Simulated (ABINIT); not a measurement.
Related calculations, starting from SiC (F-43m).

```
Si C
1.0
     0.00000    2.17900    2.17900
     2.17900    0.00000    2.17900
     2.17900    2.17900    0.00000
Si C
1 1
Direct
  0.00000 0.00000 0.00000
  0.25000 0.25000 0.25000
```

The cell and positions come from the Crystallography Open Database and are kept as given unless a step says otherwise.

Binding of the lowest exciton below the direct gap on several meshes. The term is the screened Coulomb energy of one cell of the mesh. Program: ABINIT 10.8.3.

```
     run  mesh cell's Coulomb term (eV)  binding (eV)
12×12×12                         0.1792         0.187
10×10×10                          0.215         0.222
   6×6×6                         0.3584         0.361
```

**Question.** Fit the values against the mesh cell's Coulomb term by a straight line and predict the withheld run, 8×8×8 (mesh cell's Coulomb term = 0.2688). How good is the prediction?

Least squares: the means are x = 0.2509 and y = 0.257 eV; Σ(x − x̄)(y − ȳ) = 0.01746 and Σ(x − x̄)² = 0.01798, so the slope is 0.9709.

binding: 0.013 +0.9709 x eV, with an r.m.s. residual of 0.000 eV. It predicts 0.274 eV; the run gave 0.275 eV, a miss of +0.001 eV, 1 % of the range of the series. The prediction is good.

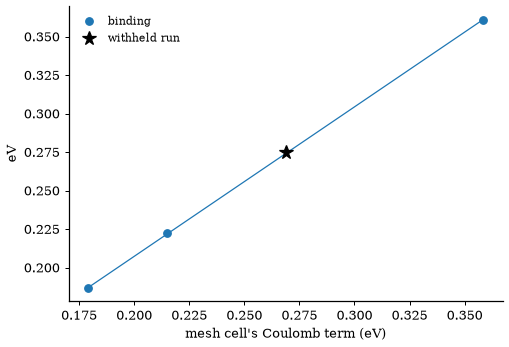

The fit and the withheld run.

The binding follows the mesh's own term while the mesh is too coarse to resolve the exciton, and levels off only beyond that, so no converged binding can be read from this line.

Limits: not at the basis limit.

Measured cost of this study's runs, whether or not they are used above (ABINIT, PBE, SiC, 2 atoms, cutoff 37 Ha), all on 8 MPI ranks of Arm Neoverse V2, shared host:

| run | k-mesh | bands | empty bands | screening cutoff | wall time |
| --- | --- | --- | --- | --- | --- |
| SCF | 8×8×8 | – | – | – | 2.8 s |
| states at fixed density | 6×6×6 | 58 | – | – | 8.3 s |
| BSE | 6×6×6 | 5 | 1 | 3 Ha | 2.6 s |
| states at fixed density | 8×8×8 | 16 | – | – | 2.5 s |
| BSE | 8×8×8 | 5 | 1 | 3 Ha | 8.7 s |
| states at fixed density | 10×10×10 | 16 | – | – | 3 s |
| BSE | 10×10×10 | 5 | 1 | 3 Ha | 41 s |
| states at fixed density | 12×12×12 | 16 | – | – | 3.5 s |
| BSE | 12×12×12 | 5 | 1 | 3 Ha | 2.9 min |

Each time is that of one step. Some steps read the files of earlier runs, which need not all be listed here.

[Paths, hosts, dates, memory and timing lines, banners, echoed tables and standing remarks are left out of the program output.]

[Logs are printed without paths, hosts, clocks, repeated set-up lines and the standing remarks that a program may print on its own settings, such as how far it seeks lower states.]

[Runs of the session that timed out or met a known fault of the program may be left out.]

[Hosts, paths, dates, database ids (printed as entryN), source tags and the programs' standing remarks are cut or masked in the printed files.]

[G0W0 gaps are taken among the corrected bands and points alone; a level outside them can change the order at an edge.]

[Where the unnamed code stands beside ABINIT at settings called matched, ABINIT's density can come from a denser mesh and the files from another edition; pairs whose starting gaps differed by over 0.03 eV were left out, so agreement reads better than it is.]
